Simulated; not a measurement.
# H_O in Al2O3 (R-3c), charge 0, part 2 of 2

Aim: the structure, spin and electronic states of H_O in Al2O3 (R-3c) with charge 0. The model is a cell of 80 host atoms with 1 O taken out and 1 H put in.

Plane-wave PAW DFT, PBEsol; relaxation and single points of a defect supercell.

So far: Set-up; Geometry, PBEsol.

## Step 2: Geometry, PBEsol (continued)

Level of this step: plane-wave PAW DFT, PBEsol; relaxation of all atoms of a defect supercell; PAW set soft_1.

The steps of the relaxation:

```
step  energy less that of the first step (eV)  largest force component (eV/Å)
   1                                   0.0000                          1.7288
   2                                  -1.4455                          0.9946
   3                                  -2.0138                          1.1183
   4                                  -2.1985                          0.5152
   5                                  -2.2503                          0.1400
   6                                  -2.2600                          0.0762
   7                                  -2.2620                          0.0363
   8                                  -2.2626                          0.0161
```

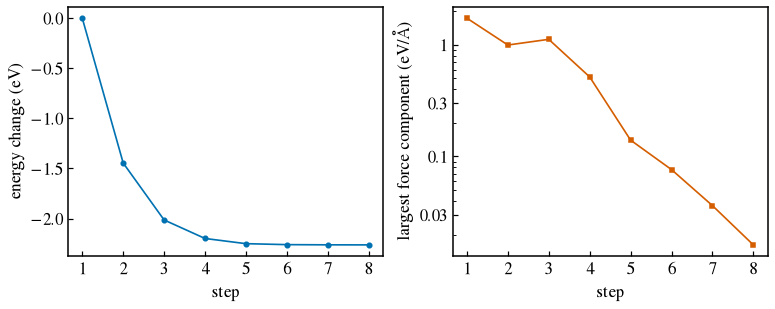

Energy and largest force along the relaxation.

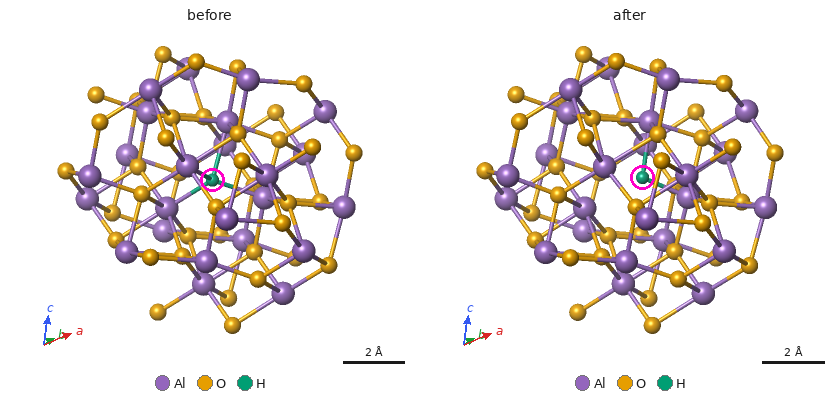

Before and after: the atoms that start within 5 Å of the centre. H49, which moves most, is ringed if it is among them.

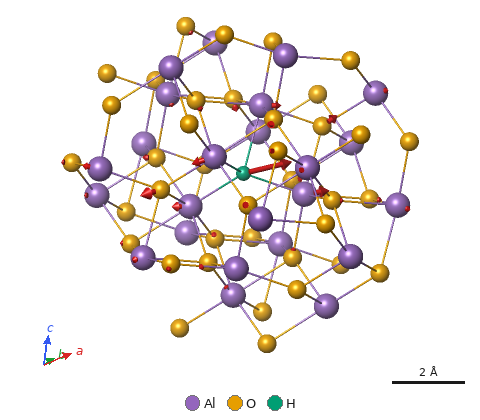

Displacements in the relaxation from the typed sites near the centre, exaggerated, the mean shift taken out; the longest in the cell stands for 0.35 Å.

The atoms that moved most (Å, from the sites as typed, ahead of the random displacement, the mean shift of all atoms taken out):

```
atom      dx      dy      dz  length
 H49   0.169   0.135   0.274   0.349
 O18  -0.029  -0.052  -0.127   0.141
Al41   0.060   0.056   0.089   0.121
Al53  -0.077  -0.024  -0.063   0.103
 O58   0.039   0.006   0.085   0.094
 Al2  -0.024  -0.046  -0.062   0.081
Al54   0.047   0.041   0.039   0.074
Al14  -0.031  -0.041  -0.029   0.059
```

The largest force component ends at 0.0161 eV/Å, within the tolerance of 0.02 eV/Å. The energy fell by 2.26 eV, counted from the randomly displaced start.

Neighbours of H49 at the end:

```csv
atom,distance (Å)
Al41,1.677
Al54,1.847
Al2,2.193
Al53,2.243
O58,2.387
O80,2.420
O65,2.523
O57,2.610
O16,2.649
```

## Step 3: Single point

The relaxed structure is kept and the sampling changed to a 2×2×2 shifted mesh. This run also reports how far each state near the gap is spread, and the spin density at the nuclei.

The sampling is now a 2×2×2 shifted mesh.

q0_M1.point/input.yaml reads:

```yaml
crystal:
  checkpoint: "../q0_M1.relax.run"
  host: checkpoint
basis:
  ecutwfc: 420
  xc_grid: 2
hamiltonian:
  xc: pbesol
  pseudopotentials: { kind: paw, paw: { folder: soft_1 }, xc_functional: pbe }
kpoints:
  mp_grid: { grid: [2, 2, 2], shift: [0.5, 0.5, 0.5] }
magnetization:
  spin_polarized: true
  initial_magnetization: 1
  spin_locking: { lock_magnetization: hard }
scf:
  occupations: { method: fermi_dirac, width: 0.01 }
  max_iter: 100
output:
  forces: true
  eigenvalues: true
  charged_corrections:
    epsilon: [3.29, 3.29, 3.26]
    static_epsilon: [9.66, 9.66, 11.75]
    defect_position: [0.625, 0.277916, 0.472084]
  eigenstates: { localisation: true }
  populations: true
  efg: {}
checkpoint:
  read: "../q0_M1.relax.run"
  write: "../q0_M1.point.run"
  compress: false
  write_wavefunctions: false
  write_every: 100000
```

On the command line:

```console
> dft run input.yaml --threads 4 --pin off --max-ram 7536MiB --backend cpu --events-out ev --progress --plain --runs-dir out
```

Numbers of over 12 decimals in the logs are rounded to 6 here.

The log of the run:

```text
[...]
crystal.checkpoint: the structure is that of <dir>, a `relax` run, at its step 8: its result, under pbesol at a charge of 0 e; 80 atoms read, 0 with a starting moment; crystal.structure_sha256 for this input is
[...]
Crystal: 80 atoms, lattice volume = 684.717 Å³
Basis set: ecut = 420 eV, 13355 PW (Γ), exchange–correlation on 144×144×144 points (8 copies of the dense FFT grid, shifted against one another)
Bands: 270, of which v1, the nominal top of the filled ones, is band 190 counted from 1 (189 counted from 0)
Symmetry: 1 space group operations
[...]
k-points: 4 of 8 (time reversal used)
[...]
Stability of the state it starts from, as read at its close in the collinear treatment: not read negative (Ritz values of 1 − χ₀K, real part plus size of imaginary part, from 1.1 to 1.2, by its mixing steps under no symmetry); [...]
Starting moments: Σ|m| = 1 μB on 80 of 80 sites; this step starts from the density that it was given
[...]
iter 1 solved again at ethr=6.24e-7 eV; its pass at ethr=3.10e-3 eV (dr2=2.36e-3 eV) is discarded
[...]
SCF iter   7: F=-43280.302253 eV  HF=-43280.302253 eV  |F-HF|=4.22e-9  |Δ(HF+E_count)|=   1.91e-8  Δρ=6.54e-7 (↑6.54e-7 ↓6.08e-7)  dr2=7.47e-9  dr2_m=1.35e-10  M=1.000 μB ∫|m|=1.042 μB  ethr=1.09e-11  ⟨swp⟩=3.4  Hψ=4849  notcnv=0
SCF 1 converged in 7 iterations: F = -43280.302253 eV  dr2 = 7.47e-9
[...]
SCF converged after 7 iterations
[...]
Magnetization: 1.0000 μB (190.0000 up, 189.0000 down)
Absolute magnetization: 1.0452 μB (∫|ρ↑−ρ↓|, with the PAW one-centre terms)
[...]
Per-site moments (μB) at R_I (Å): [(0.000256172, 0.760459), (0.064728, 0.772788), (0.000263373, 0.766374), [... 77 left out ...]
Free energy (F): -43280.302253 eV
[...]
Internal energy: -43280.302253 eV  (E = F + TS)
E sigma→0 (E₀):  -43280.302253 eV
Fermi energy:    13.203443 (↑ 13.343010, ↓ 10.524626) eV
[...]
--- Forces (eV/Å), atoms counted from 1 ---
  atom   1  Al     0.00237818    -0.00291830     0.01693457
  atom   2  Al     0.03715151    -0.03171143     0.04868124
  [... 13 atoms left out ...]
  atom  16  O      0.00670562    -0.04244081    -0.01460325
  [... 24 atoms left out ...]
  atom  41  Al     0.01712302    -0.01971115    -0.01326575
  [... 3 atoms left out ...]
  atom  45  O     -0.00602464    -0.00241931    -0.00258329
  [... 3 atoms left out ...]
  atom  49  H      0.00036285     0.01703822    -0.05233679
  [... 3 atoms left out ...]
  atom  53  Al    -0.04125232     0.02097155     0.06046933
  atom  54  Al    -0.00221885     0.02371887    -0.02669592
  [... 2 atoms left out ...]
  atom  57  O     -0.00564000    -0.00183123     0.01132794
  atom  58  O      0.00810127    -0.00193661     0.03070720
  [... 21 atoms left out ...]
  atom  80  O      0.01872971    -0.01548814    -0.00641153
  max |Σ_I F_I| component: 1.33e-5 eV/Å
--- PAW observables at the nuclei: V_zz in 10²¹ V/m², potentials from the cell's mean, atoms counted from 1 ---
  [... 2 lines on atoms farther from the defect left out ...]
  atom   2  Al V_zz =    -1.263701   η = 0.8862   by run symmetry: allowed
            electrostatic potential = -1231.876960 V   contact ρ = 10084.865468 e/Å³   contact ρ_s (e/Å³): all electrons +4.903202, valence +4.998501
  [... 26 lines on atoms farther from the defect left out ...]
  atom  16  O  V_zz =    -3.995714   η = 0.3805   by run symmetry: allowed
[...]
atom  41  Al V_zz =    -1.583356   η = 0.4237   by run symmetry: allowed
[...]
atom  45  O  V_zz =    -3.657390   η = 0.5112   by run symmetry: allowed
[...]
atom  49  H  V_zz =    +0.701877   η = 0.3349   by run symmetry: allowed
[...]
atom  53  Al V_zz =    +1.224949   η = 0.4433   by run symmetry: allowed
[...]
atom  54  Al V_zz =    +1.258299   η = 0.1524   by run symmetry: allowed
[...]
atom  57  O  V_zz =    -3.728778   η = 0.5106   by run symmetry: allowed
[...]
atom  58  O  V_zz =    -3.282689   η = 0.2276   by run symmetry: allowed
[...]
atom  80  O  V_zz =    -4.027671   η = 0.3223   by run symmetry: allowed
[...]
--- Band table (eV; the first three rows and the last of 8) ---
[...]
[... further k-points left out ...]
--- Löwdin populations: 80 sites ---
  site symbol       q [e]    m [muB]
     0     Al      1.7431     0.0010
     1     Al      1.9906     0.3526
  [... 13 atoms left out ...]
    15      O      6.7662     0.0183
  [... 24 atoms left out ...]
    40     Al      1.8779     0.1047
  [... 3 atoms left out ...]
    44      O      6.7716     0.0084
  [... 3 atoms left out ...]
    48      H      1.1806     0.0096
  [... 3 atoms left out ...]
    52     Al      1.8682     0.1785
    53     Al      1.7990     0.0274
  [... 2 atoms left out ...]
    56      O      6.7721     0.0003
    57      O      6.7818     0.0275
  [... 21 atoms left out ...]
    79      O      6.7690     0.0013
  spilling = 0.008003 (of n_electrons = 379.000000)
```

Run time: 2.5 min. Hardware: 4 threads of Arm Neoverse V1, shared host; peak memory 3.9 GiB; 9.7 min of CPU time.

Under PBEsol at a 2×2×2 shifted mesh the largest force component on this structure is 0.06 eV/Å.

From eigenstates.tsv, first k-point; energies on the run's zero. The participation number counts the atoms that a state is spread over, of 80; bands count from 0.

```
spin  band  energy (eV)  occupation  participation  largest share on  share
down   183        7.147        1.00           40.1               O17   0.06
down   184        7.152        1.00           37.3               O25   0.05
down   185        7.167        1.00           43.4                O5   0.04
down   186        7.294        1.00           42.7               H49   0.05
down   187        7.333        1.00           50.1               O48   0.03
down   188        7.377        1.00           24.4               H49   0.14
down   189       13.633        0.00           29.1               H49   0.10
down   190       14.149        0.00           24.8               H49   0.12
down   191       14.822        0.00           10.6               H49   0.23
down   192       15.115        0.00           27.1               H49   0.13
down   193       15.571        0.00           43.5               H49   0.10
  up   184        7.142        1.00           35.9               O17   0.06
  up   185        7.158        1.00           43.6                O5   0.05
  up   186        7.245        1.00           35.8               H49   0.08
  up   187        7.325        1.00           45.4               O58   0.05
  up   188        7.331        1.00           45.9               O18   0.05
  up   189       12.754        1.00            8.2               H49   0.22
  up   190       13.913        0.00           78.2               H49   0.02
  up   191       14.579        0.00           10.3               H49   0.24
  up   192       14.871        0.00           17.3               H49   0.18
  up   193       15.457        0.00           67.9               H49   0.05
  up   194       16.333        0.00           75.8              Al12   0.02
```

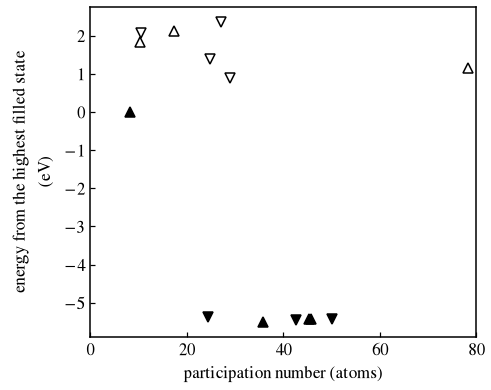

States next to the filling edge at the first k-point: energy against spread. Filled marks are occupied, open marks empty; triangles up and down are the spins.

Under PBEsol at the first k-point of a 2×2×2 shifted mesh, the highest filled state is spin up, spread over 8 of 80 atoms, and the lowest empty one, 0.88 eV above it, is spin down, spread over 29 of 80 atoms.

Valence electrons by atom (Löwdin), nearest atoms first, with the excess over far atoms of the same element, which can also hold differences between inequivalent host sites (the log counts sites from 0):

| atom | distance from the centre (Å) | electrons | excess |
| --- | --- | --- | --- |
| H49 | 0.34 | 1.181 | - |
| Al2 | 1.91 | 1.991 | 0.244 |
| Al41 | 1.97 | 1.878 | 0.132 |
| Al54 | 1.99 | 1.799 | 0.053 |
| Al53 | 2.01 | 1.868 | 0.122 |
| O80 | 2.47 | 6.769 | -0.004 |
| O16 | 2.49 | 6.766 | -0.007 |
| O57 | 2.68 | 6.772 | -0.001 |

The largest moments in the atoms' spheres: Al2 0.06, O18 0.06, H49 0.05, Al53 0.03, O58 0.03, O20 0.02 μB.

Contact couplings A = (2/3) μ0 ge μB gN μN ρs / (2S h), for each element's most abundant magnetic isotope:

```csv
atom,isotope,distance from the centre (Å),contact spin density (e/Å³),A (MHz)
Al2,27Al,1.91,4.90,846.9
Al41,27Al,1.97,1.86,320.8
Al53,27Al,2.01,1.80,311.1
O18,17O,2.77,1.51,-135.4
O58,17O,2.71,0.596,-53.5
O20,17O,2.93,0.555,-49.8
Al54,27Al,1.99,0.282,48.7
Al14,27Al,4.39,0.262,45.3
H49,1H,0.34,0.0667,44.2
O47,17O,2.76,0.430,-38.6
```

From the caveats of place-levels on the PBEsol run of this state at a 2×2×2 shifted mesh, each cut to its opening words:

- charge 0 (1 μB): its displacements don't fall off away from the defect: farther atoms stand 0.014 Å off the host's places

## Step 4: What came out

| Item | Value |
| --- | --- |
| charge | 0 |
| total moment | 1.00 μB, locked in the input |
| energy gained in the first finished relaxation of this state as set up | 2.26 eV, from the randomly displaced start |
| largest displacement from the ideal sites | 0.35 Å |
| neighbours of H49 | Al 1.68, Al 1.85, Al 2.19, Al 2.24, O 2.39, O 2.42 Å |
| move of H49 off its site | 0.35 Å |
| highest filled state at the first k-point | spin up, spread over 8 of 80 atoms |
| lowest empty state at the first k-point | 0.88 eV above it, spin down, spread over 29 of 80 atoms |
| largest contact hyperfine coupling | 847 MHz (27Al, Al2) |

**Reading.** At charge 0 the cell relaxes by 2.26 eV from its start (a figure that depends in part on that start) in its first finished relaxation; after the last one (PBEsol) atoms stand up to 0.35 Å from the ideal sites; at the first k-point the highest filled state is spread over 8 of 80 atoms and the lowest empty one lies 0.88 eV above it. place-levels (PBEsol) holds charge 0 at 1 μB, and puts (+1/0) at 5.76 eV and (0/−1) at 5.95 eV above the valence top, with a gap of 6.04 eV. The energy fell by 2.263 eV from the randomly displaced start; against the sites as typed, H49 ends farthest off, by 0.35 Å, once the mean shift is taken out. Limits: PBEsol makes the gap too small and tends to spread out bound carriers.

[Logs are printed without paths, hosts, clocks, repeated set-up lines and the standing remarks that a program may print on its own settings, such as how far it seeks lower states.]

[Hosts, paths, dates, database ids (printed as entryN), source tags and the programs' standing remarks are cut or masked in the printed files.]

[A defect's name tells the site on which it was built; relaxed atoms can leave that site.]

[For some hosts the program warned that the k-mesh of the response run may be too coarse for force constants and the static dielectric constant; such warnings are not shown here.]
